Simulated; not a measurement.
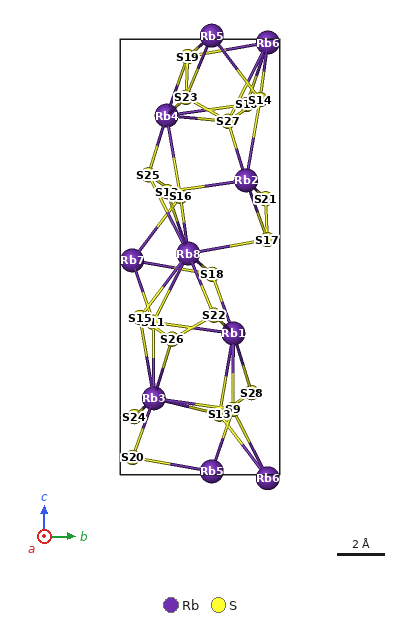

Figure 1. The starting structure (ball-and-stick view of the cell of the calculation, along the a axis; atoms are numbered from 1 in the order of the input).

**Rb2S5: geometry relaxation (part 1 of 3)**

System: Rb2S5 (P2₁2₁2₁, 28 atoms in the cell).
Method: DFT PBE, scalar-relativistic, plane waves, PAW, no spin polarisation.

The structure derives from a Materials Project entry. It belongs to a series of runs on one base structure; here: structure listed in a database for this formula (P2_12_12_1, No. 19). Figures and captions count atoms from 1; the log counts them from 0 in places.

Input
```yaml
crystal:
  lattice:
    - [6.59739156, 0.0, 0.0]
    - [0.0, 6.81587051, 0.0]
    - [0.0, 0.0, 18.66638364]
  atoms:
    - { symbol: Rb, position: [0.41748414, 0.70993685, 0.32442375] }
    - { symbol: Rb, position: [0.91748414, 0.79006315, 0.67557625] }
    - { symbol: Rb, position: [0.58251586, 0.20993685, 0.17557625] }
    - { symbol: Rb, position: [0.08251586, 0.29006315, 0.82442375] }
    - { symbol: Rb, position: [0.87829332, 0.57391309, 0.00790404] }
    - { symbol: Rb, position: [0.37829332, 0.92608691, 0.99209596] }
    - { symbol: Rb, position: [0.12170668, 0.07391309, 0.49209596] }
    - { symbol: Rb, position: [0.62170668, 0.42608691, 0.50790404] }
    - { symbol: S, position: [0.54318423, 0.70643327, 0.14994328] }
    - { symbol: S, position: [0.04318423, 0.79356673, 0.85005672] }
    - { symbol: S, position: [0.45681577, 0.20643327, 0.35005672] }
    - { symbol: S, position: [0.95681577, 0.29356673, 0.64994328] }
    - { symbol: S, position: [0.24688967, 0.62257756, 0.13901305] }
    - { symbol: S, position: [0.74688967, 0.87742244, 0.86098695] }
    - { symbol: S, position: [0.75311033, 0.12257756, 0.36098695] }
    - { symbol: S, position: [0.25311033, 0.37742244, 0.63901305] }
    - { symbol: S, position: [0.59117733, 0.92317526, 0.54001783] }
    - { symbol: S, position: [0.09117733, 0.57682474, 0.45998217] }
    - { symbol: S, position: [0.40882267, 0.42317526, 0.95998217] }
    - { symbol: S, position: [0.90882267, 0.07682474, 0.04001783] }
    - { symbol: S, position: [0.43100013, 0.91203383, 0.63365447] }
    - { symbol: S, position: [0.93100013, 0.58796617, 0.36634553] }
    - { symbol: S, position: [0.56899987, 0.41203383, 0.86634553] }
    - { symbol: S, position: [0.06899987, 0.08796617, 0.13365447] }
    - { symbol: S, position: [0.44337662, 0.17583533, 0.68869768] }
    - { symbol: S, position: [0.94337662, 0.32416467, 0.31130232] }
    - { symbol: S, position: [0.55662338, 0.67583533, 0.81130232] }
    - { symbol: S, position: [0.05662338, 0.82416467, 0.18869768] }
basis:
  ecutwfc: 420
kpoints:
  mp_grid: { grid: [4, 4, 2] }
hamiltonian:
  xc: pbe
scf:
  occupations: { method: gaussian, width: 0.02 }
output:
  forces: true
  stress: true
  eigenvalues: true
relax:
  adjacent_minimum: "off"
  f_tol: 0.01
  max_steps: 80
  cell: { stress_tol: 0.05 }
```

Hardware: 4 threads of Intel Xeon (Granite Rapids), 192 GiB of memory available, shared host.

Launched with:
```bash
dft run input.yaml --threads 4 --pin off --max-ram 10240MiB --backend cpu --events-out ev --progress --plain --runs-dir out
```

What the program printed
```
Engine: dft, x86_64-unknown-linux-gnu
Pseudopotentials: kind: paw
Pseudopotential: Rb, paw, valence charge 9, recommended cutoff 420 eV (normal), Rb.paw
Pseudopotential: S, paw, valence charge 6, recommended cutoff 420 eV (normal), S.paw
Functional definition: PBE
  parameter kappa = 0.804
  parameter beta = 0.06672455060314922
  exchange = pbe_x(kappa = kappa, mu = beta*pi^2/3)
  correlation = pbe_c(beta = beta)
Crystal: 28 atoms, lattice volume = 839.371 Å³
Basis set: ecut = 420 eV, 16355 PW (Γ), exchange–correlation on 90×96×250 points (8 copies of the dense FFT grid, shifted against one another)
Bands: 124, of which v1, the nominal top of the filled ones, is band 96 counted from 1 (95 counted from 0)
Symmetry: 4 space group operations
Space group: P212121 (ITA 19), of the structure as read, at distance tolerance 9.4e-5 Å
k-points: 18 of 32
Non-local potential: Rb, projectors of the file, l = 0: 3, l = 1: 2, l = 2: 2
Non-local potential: S, projectors of the file, l = 0: 2, l = 1: 2, l = 2: 2
PAW form: soft (Blöchl's): semilocal exchange-correlation on the pseudo side does not see the compensation charge
PAW one-centre angular grid: Rb, 110 points (default); XC on 64 Gauss nodes
PAW one-centre angular grid: S, 110 points (default); XC on 64 Gauss nodes
Initial density: superposition of atomic densities (neutral atoms: chi_scale 0, normalization atom), corrected by the library's trained network
Initial wavefunctions: pseudopotential atomic-orbital guess
Functional: x = pbe(κ = 0.804, μ = 0.2195149727645171), c = pbe(β = 0.06672455060314922)
SCF iter   1: F=—  HF=-44196.823997 eV  |F-HF|=—  |Δ(HF+E_count)|=         —  Δρ=2.23e-3  dr2=3.89e-2  ethr=1.77e-3  ⟨swp⟩=6.8  Hψ=10205  notcnv=0  defer=143
preconditioner: auto → Resta (q_TF=auto, 2.134 Å⁻¹)  ε∞=3.4  [insulator: Δε(μ)=1.921 eV  Ē_g=11.008 eV  σ=0.020 eV  W_gap=1.00  n_scr=132 (ndim 8)  ℏωp=17.0 eV  f_vac=0.038  D(μ)=0.00/eV (n_scr^D=0)  ε∞_Penn≈3.4]
SCF iter   2: F=—  HF=-44196.817125 eV  |F-HF|=—  |Δ(HF+E_count)|=   6.87e-3  Δρ=1.08e-3  dr2=8.33e-3  ethr=2.03e-5  ⟨swp⟩=2.3  Hψ=3364  notcnv=0  defer=406
SCF iter   3: F=—  HF=-44196.820237 eV  |F-HF|=—  |Δ(HF+E_count)|=   3.11e-3  Δρ=2.87e-4  dr2=1.48e-3  ethr=4.34e-6  ⟨swp⟩=2.0  Hψ=2721  notcnv=0  defer=406
SCF iter   4: F=—  HF=-44196.820465 eV  |F-HF|=—  |Δ(HF+E_count)|=   2.28e-4  Δρ=1.01e-4  dr2=1.34e-4  ethr=7.69e-7  ⟨swp⟩=2.0  Hψ=2653  notcnv=0  defer=406
SCF iter   5: F=—  HF=-44196.820618 eV  |F-HF|=—  |Δ(HF+E_count)|=   1.53e-4  Δρ=3.25e-5  dr2=1.46e-5  ethr=6.98e-8  ⟨swp⟩=2.3  Hψ=3313  notcnv=0  defer=406
SCF iter   6: F=—  HF=-44196.820157 eV  |F-HF|=—  |Δ(HF+E_count)|=   4.61e-4  Δρ=9.91e-6  dr2=1.52e-6  ethr=7.59e-9  ⟨swp⟩=2.0  Hψ=3222  notcnv=0  defer=406
SCF iter   7: F=—  HF=-44196.820158 eV  |F-HF|=—  |Δ(HF+E_count)|=   7.80e-7  Δρ=3.19e-6  dr2=1.43e-7  ethr=7.91e-10  ⟨swp⟩=2.1  Hψ=3295  notcnv=0  defer=406
SCF iter   8: F=-44196.820158 eV  HF=-44196.820158 eV  |F-HF|=1.38e-10  |Δ(HF+E_count)|=   9.33e-8  Δρ=1.10e-6  dr2=2.05e-8  ethr=5.21e-11  ⟨swp⟩=14.7  Hψ=12068  notcnv=0
SCF 1 converged in 8 iterations: F = -44196.820158 eV  dr2 = 2.05e-8
  greatest PAW one-centre occupation: 0.973 electrons in one spin orbital (limit 2), on the Rb atom at site 7 (counted from 0), in its partial waves of l = 0
relax step   1: F+E_penalty+E_count = -44196.82015782 eV  Δ(F+E_penalty+E_count) = +0.000e0 eV  max|allowed force component| = 2.971e-1 eV/Å  Δτ_max = 0.0000 Å  P = +1.307 GPa  Ω = 839.371 Å³  (8 SCF iters, dr2 threshold 1.00e-7 eV, accepted)
Crystal: 28 atoms, lattice volume = 867.329 Å³
Basis set: ecut = 420 eV, 16927 PW (Γ), exchange–correlation on 90×96×250 points (8 copies of the dense FFT grid, shifted against one another)
Initial density: handed on by an earlier stage of this run
Initial wavefunctions: those handed on with the density
iter 1 solved again at ethr=4.38e-5 eV; its pass at ethr=3.10e-3 eV (dr2=8.42e-2 eV) is discarded
SCF iter   1: F=—  HF=-44196.971586 eV  |F-HF|=—  |Δ(HF+E_count)|=         —  Δρ=1.86e-3  dr2=8.48e-2  ethr=4.38e-5  ⟨swp⟩=3.6  Hψ=10307  notcnv=0
preconditioner: auto → Resta (q_TF=auto, 2.122 Å⁻¹)  ε∞=3.4  [insulator: Δε(μ)=1.831 eV  Ē_g=10.903 eV  σ=0.020 eV  W_gap=1.00  n_scr=148 (ndim 8)  ℏωp=16.7 eV  f_vac=0.050  D(μ)=0.00/eV (n_scr^D=0)  ε∞_Penn≈3.4]
SCF iter   2: F=—  HF=-44196.954612 eV  |F-HF|=—  |Δ(HF+E_count)|=   1.70e-2  Δρ=9.81e-4  dr2=1.02e-2  ethr=4.38e-5  ⟨swp⟩=4.6  Hψ=3671  notcnv=0  defer=2
SCF iter   3: F=—  HF=-44196.952422 eV  |F-HF|=—  |Δ(HF+E_count)|=   2.19e-3  Δρ=4.10e-4  dr2=2.77e-3  ethr=5.31e-6  ⟨swp⟩=2.7  Hψ=3608  notcnv=0
SCF iter   4: F=—  HF=-44196.951569 eV  |F-HF|=—  |Δ(HF+E_count)|=   8.53e-4  Δρ=1.00e-4  dr2=1.63e-4  ethr=1.44e-6  ⟨swp⟩=2.9  Hψ=3468  notcnv=0
SCF iter   5: F=—  HF=-44196.951613 eV  |F-HF|=—  |Δ(HF+E_count)|=   4.43e-5  Δρ=3.52e-5  dr2=1.64e-5  ethr=8.49e-8  ⟨swp⟩=2.1  Hψ=3044  notcnv=0
SCF iter   6: F=—  HF=-44196.951624 eV  |F-HF|=—  |Δ(HF+E_count)|=   1.05e-5  Δρ=1.51e-5  dr2=3.77e-6  ethr=1.46e-9  ⟨swp⟩=10.9  Hψ=11659  notcnv=0
SCF iter   7: F=-44196.951625 eV  HF=-44196.951625 eV  |F-HF|=2.79e-7  |Δ(HF+E_count)|=   8.57e-7  Δρ=3.44e-6  dr2=1.60e-7  ethr=1.46e-9  ⟨swp⟩=5.0  Hψ=7850  notcnv=0
SCF 2 converged in 7 iterations: F = -44196.951625 eV  dr2 = 1.60e-7
relax step   2: F+E_penalty+E_count = -44196.95162499 eV  Δ(F+E_penalty+E_count) = -1.315e-1 eV  max|allowed force component| = 6.934e-2 eV/Å  Δτ_max = 0.0227 Å  P = +0.399 GPa  Ω = 867.329 Å³  energy of the carried Pulay correction = -4.982e-4 eV  (7 SCF iters, dr2 threshold 2.80e-6 eV, accepted)
[... from here on the SCF iterations and repeated set-up lines of each step are left out, up to the last step ...]
SCF 3 converged in 7 iterations: F = -44196.983172 eV  dr2 = 1.28e-7
relax step   3: F+E_penalty+E_count = -44196.98317215 eV  Δ(F+E_penalty+E_count) = -3.155e-2 eV  max|allowed force component| = 1.494e-2 eV/Å  Δτ_max = 0.0260 Å  P = +0.031 GPa  Ω = 889.567 Å³  energy of the carried Pulay correction = -8.829e-4 eV  (7 SCF iters, dr2 threshold 4.55e-7 eV, accepted)
SCF 4 converged in 8 iterations: F = -44196.982367 eV  dr2 = 1.30e-8
relax step   4: F+E_penalty+E_count = -44196.98236731 eV  Δ(F+E_penalty+E_count) = +8.048e-4 eV  max|allowed force component| = 3.493e-2 eV/Å  Δτ_max = 0.0465 Å  P = +0.066 GPa  Ω = 891.364 Å³  energy of the carried Pulay correction = -9.136e-4 eV  (8 SCF iters, dr2 threshold 1.72e-8 eV, rejected (line search))
SCF 5 converged in 10 iterations: F = -44196.989461 eV  dr2 = 1.76e-10
relax step   5: F+E_penalty+E_count = -44196.98946102 eV  Δ(F+E_penalty+E_count) = -6.289e-3 eV  max|allowed force component| = 3.090e-2 eV/Å  Δτ_max = 0.0223 Å  P = -0.000 GPa  Ω = 894.702 Å³  energy of the carried Pulay correction = -9.704e-4 eV  (10 SCF iters, accepted)
SCF 6 converged in 8 iterations: F = -44196.991105 eV  dr2 = 2.92e-8
relax step   6: F+E_penalty+E_count = -44196.99110453 eV  Δ(F+E_penalty+E_count) = -1.644e-3 eV  max|allowed force component| = 8.553e-2 eV/Å  Δτ_max = 0.0608 Å  P = -0.062 GPa  Ω = 905.890 Å³  energy of the carried Pulay correction = -1.159e-3 eV  (8 SCF iters, dr2 threshold 5.97e-8 eV, accepted)
SCF 7 converged in 7 iterations: F = -44196.997881 eV  dr2 = 3.70e-8
relax step   7: F+E_penalty+E_count = -44196.99788103 eV  Δ(F+E_penalty+E_count) = -6.776e-3 eV  max|allowed force component| = 1.309e-2 eV/Å  Δτ_max = 0.0249 Å  P = -0.029 GPa  Ω = 903.743 Å³  energy of the carried Pulay correction = -1.123e-3 eV  (7 SCF iters, dr2 threshold 4.57e-7 eV, accepted)
SCF 8 converged in 8 iterations: F = -44196.998640 eV  dr2 = 9.03e-9
relax step   8: F+E_penalty+E_count = -44196.99863974 eV  Δ(F+E_penalty+E_count) = -7.587e-4 eV  max|allowed force component| = 3.816e-2 eV/Å  Δτ_max = 0.0483 Å  P = -0.001 GPa  Ω = 903.422 Å³  energy of the carried Pulay correction = -1.118e-3 eV  (8 SCF iters, dr2 threshold 1.07e-8 eV, accepted)
SCF 9 converged in 7 iterations: F = -44197.000856 eV  dr2 = 1.73e-8
relax step   9: F+E_penalty+E_count = -44197.00085593 eV  Δ(F+E_penalty+E_count) = -2.216e-3 eV  max|allowed force component| = 1.253e-2 eV/Å  Δτ_max = 0.0199 Å  P = +0.008 GPa  Ω = 903.087 Å³  energy of the carried Pulay correction = -1.112e-3 eV  (7 SCF iters, dr2 threshold 9.10e-8 eV, accepted)
SCF 10 converged in 8 iterations: F = -44197.001534 eV  dr2 = 1.96e-9
relax step  10: F+E_penalty+E_count = -44197.00153380 eV  Δ(F+E_penalty+E_count) = -6.779e-4 eV  max|allowed force component| = 7.520e-3 eV/Å  Δτ_max = 0.0211 Å  P = -0.002 GPa  Ω = 904.100 Å³  energy of the carried Pulay correction = -1.129e-3 eV  (8 SCF iters, dr2 threshold 9.81e-9 eV, accepted)
SCF 11 converged in 10 iterations: F = -44197.002131 eV  dr2 = 6.71e-11
relax step  11: F+E_penalty+E_count = -44197.00213083 eV  Δ(F+E_penalty+E_count) = -5.970e-4 eV  max|allowed force component| = 8.523e-3 eV/Å  Δτ_max = 0.0258 Å  P = -0.007 GPa  Ω = 904.448 Å³  energy of the carried Pulay correction = -1.135e-3 eV  (10 SCF iters, accepted)
SCF 12 converged in 10 iterations: F = -44197.002676 eV  dr2 = 1.31e-10
relax step  12: F+E_penalty+E_count = -44197.00267565 eV  Δ(F+E_penalty+E_count) = -5.448e-4 eV  max|allowed force component| = 1.235e-2 eV/Å  Δτ_max = 0.0322 Å  P = -0.010 GPa  Ω = 904.859 Å³  energy of the carried Pulay correction = -1.142e-3 eV  (10 SCF iters, accepted)
SCF 13 converged in 8 iterations: F = -44197.002867 eV  dr2 = 1.47e-9
relax step  13: F+E_penalty+E_count = -44197.00286706 eV  Δ(F+E_penalty+E_count) = -1.914e-4 eV  max|allowed force component| = 1.547e-2 eV/Å  Δτ_max = 0.0162 Å  P = -0.008 GPa  Ω = 904.785 Å³  energy of the carried Pulay correction = -1.141e-3 eV  (8 SCF iters, dr2 threshold 9.52e-9 eV, accepted)
SCF 14 converged in 6 iterations: F = -44197.003006 eV  dr2 = 1.37e-8
relax step  14: F+E_penalty+E_count = -44197.00300615 eV  Δ(F+E_penalty+E_count) = -1.391e-4 eV  max|allowed force component| = 7.004e-3 eV/Å  Δτ_max = 0.0046 Å  P = -0.004 GPa  Ω = 904.673 Å³  energy of the carried Pulay correction = -1.139e-3 eV  (6 SCF iters, dr2 threshold 1.50e-8 eV, accepted)
Basis set: ecut = 420 eV, 17693 PW (Γ), exchange–correlation on 96×96×270 points (8 copies of the dense FFT grid, shifted against one another)
Initial wavefunctions: pseudopotential atomic-orbital guess (no wavefunctions were taken with the density)
iter 1 solved again at ethr=1.26e-7 eV; its pass at ethr=3.10e-3 eV (dr2=2.43e-4 eV) is discarded
SCF iter   1: F=—  HF=-44197.004582 eV  |F-HF|=—  |Δ(HF+E_count)|=         —  Δρ=2.64e-5  dr2=6.19e-7  ethr=1.26e-7  ⟨swp⟩=7.3  Hψ=17919  notcnv=0  defer=1
SCF iter   2: F=—  HF=-44197.005056 eV  |F-HF|=—  |Δ(HF+E_count)|=   4.75e-4  Δρ=1.39e-5  dr2=1.66e-7  ethr=3.23e-10  ⟨swp⟩=2.6  Hψ=4486  notcnv=0  defer=1
SCF iter   3: F=—  HF=-44197.005062 eV  |F-HF|=—  |Δ(HF+E_count)|=   5.27e-6  Δρ=1.77e-6  dr2=3.92e-8  ethr=8.64e-11  ⟨swp⟩=2.0  Hψ=3792  notcnv=0  defer=1
SCF iter   4: F=—  HF=-44197.005062 eV  |F-HF|=—  |Δ(HF+E_count)|=   1.57e-8  Δρ=3.82e-7  dr2=8.89e-10  ethr=2.04e-11  ⟨swp⟩=2.1  Hψ=2854  notcnv=0  defer=1
SCF iter   5: F=-44197.005062 eV  HF=-44197.005062 eV  |F-HF|=1.82e-10  |Δ(HF+E_count)|=  7.42e-10  Δρ=1.39e-7  dr2=1.09e-10  ethr=1.00e-12  ⟨swp⟩=9.0  Hψ=9718  notcnv=0
SCF 15 converged in 5 iterations: F = -44197.005062 eV  dr2 = 1.09e-10
relax step  15: F+E_penalty+E_count = -44197.00506165 eV  Δ(F+E_penalty+E_count) = -2.055e-3 eV  max|allowed force component| = 6.950e-3 eV/Å  Δτ_max = 0.0000 Å  P = -0.000 GPa  Ω = 904.673 Å³  stress off target by 7.53e-3 GPa  SCF on the basis re-selected at this cell (its energy is not comparable with the rows above)  (5 SCF iters)
```

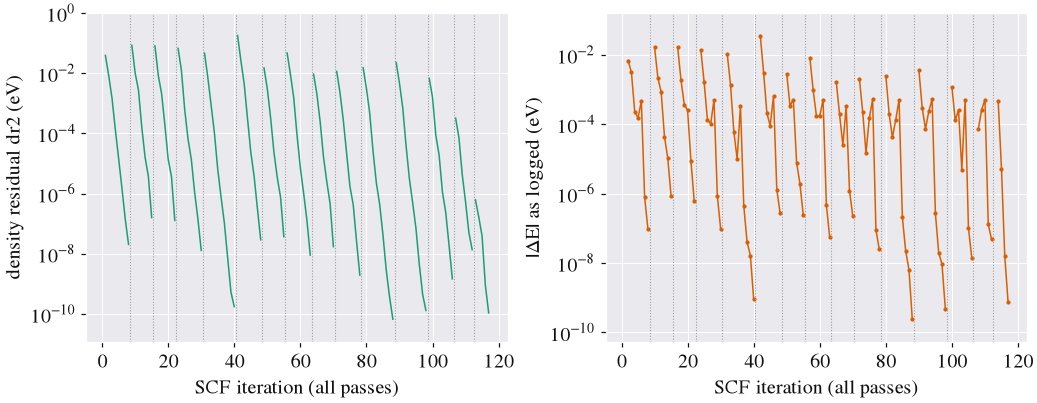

Figure 2. Convergence of the self-consistent field: density residual dr2 and size of the energy change against the SCF iteration. The dotted lines part the SCF passes of the relaxation: geometry steps, rejected trials and re-solves on a re-selected basis. The 15 passes take 5 to 10 iterations each, 117 in all.

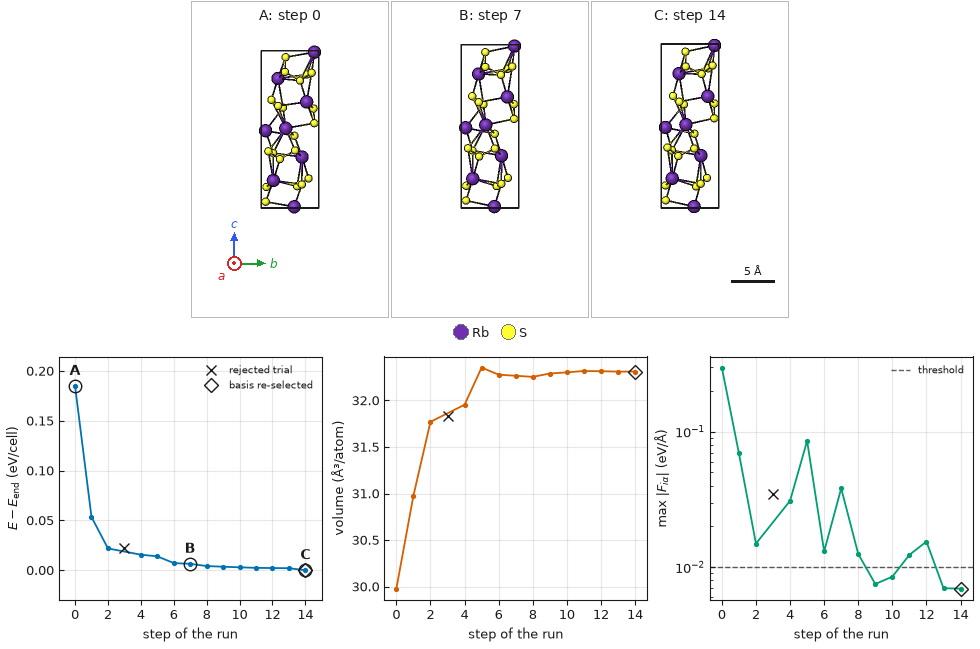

Figure 3. Frames of the relaxation (ball-and-stick view of the cell of the calculation, along the a axis) above the curves, on which the letters mark them (the first geometry is step 0 here and step 1 in the log).

Timing: the PBE cell relaxation behind this (28 atoms in its input) took 6.5 min on 4 threads of Intel Xeon 6975P-C (Granite Rapids). The machine was shared, so the time is rough. The program was a development build.
